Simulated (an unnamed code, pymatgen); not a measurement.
# The cell of Si by eight functionals, against the measured one

Silicon in the cubic space group Fd3̄m, with a = 5.431 Å, as measured (doi:10.1107/S0021889875010965). The cell and the atoms were relaxed at zero pressure with eight functionals in the unnamed code.

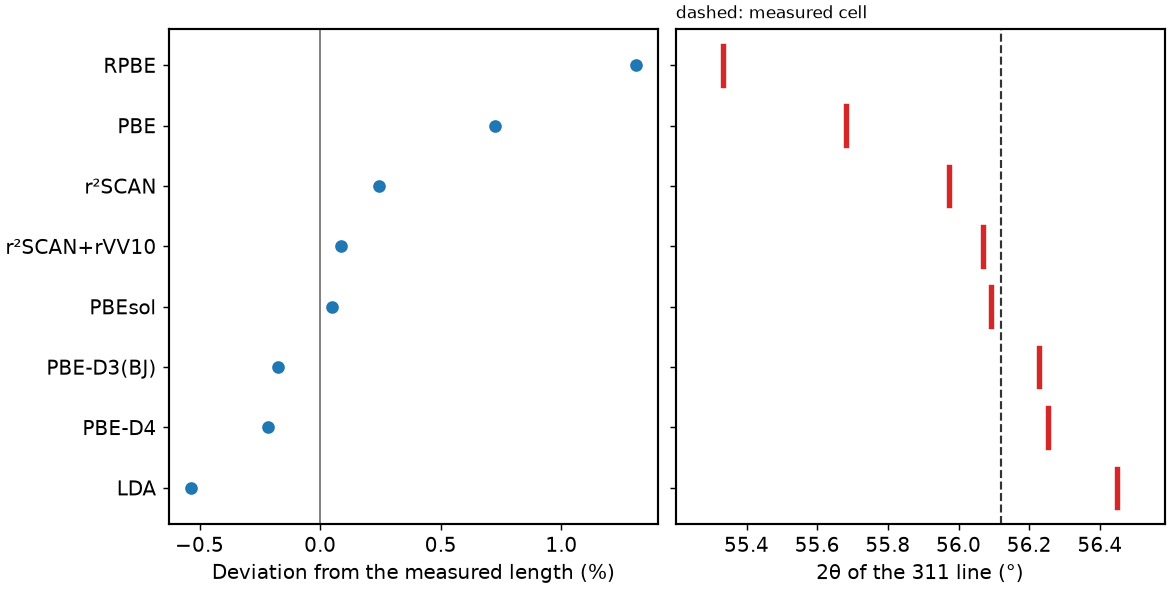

PBEsol and r²SCAN+rVV10 come closest to the measured volume (+0.1 % and +0.3 %); LDA gives the smallest cell (−1.6 %) and RPBE the largest (+4.0 %). LDA, PBEsol and PBE follow in their usual order: LDA binds most strongly, PBE least. The dispersion correction in PBE-D4 makes the cell's volume 2.8 % smaller than with PBE alone. In a powder pattern that matters: with Cu Kα₁ radiation (1.5406 Å) the (311) line stands at 56.12° for the measured cell and between 55.33° and 56.45° for the computed ones, a smaller cell giving the larger angle. The computed cells leave out thermal expansion and zero-point motion, which usually make a real cell slightly larger; it was measured at 298.15 K.

| functional | a (Å) | volume (%) |
| --- | --- | --- |
| measured | 5.431 |  |
| LDA | 5.402 | −1.6 |
| PBE-D4 | 5.419 | −0.6 |
| PBE-D3(BJ) | 5.421 | −0.5 |
| PBEsol | 5.434 | +0.1 |
| r²SCAN+rVV10 | 5.436 | +0.3 |
| r²SCAN | 5.444 | +0.7 |
| PBE | 5.470 | +2.2 |
| RPBE | 5.502 | +4.0 |

Run times and hardware (Si), all on 4 threads of Arm Neoverse V2, shared host:

| program | run | level | atoms | k-mesh | cutoff | wall time |
| --- | --- | --- | --- | --- | --- | --- |
| pymatgen | X-ray powder pattern | – | – | – | – | 1.7 s |
| unnamed code | cell relaxation | PBE | 2 | 11×11×11 | 420 eV | 2.5 s |
| unnamed code | cell relaxation | LDA | 2 | 11×11×11 | 420 eV | 1.1 s |
| unnamed code | cell relaxation | PBEsol | 2 | 11×11×11 | 420 eV | 1.1 s |
| unnamed code | cell relaxation | PBE-D3(BJ) | 2 | 11×11×11 | 420 eV | 1.2 s |
| unnamed code | cell relaxation | PBE-D4 | 2 | 11×11×11 | 420 eV | 1.2 s |
| unnamed code | cell relaxation | RPBE | 2 | 11×11×11 | 420 eV | 1.4 s |
| unnamed code | cell relaxation | r2SCAN | 2 | 11×11×11 | 500 eV | 2.4 s |
| unnamed code | cell relaxation | r2SCAN+rVV10 | 2 | 11×11×11 | 500 eV | 3.5 s |
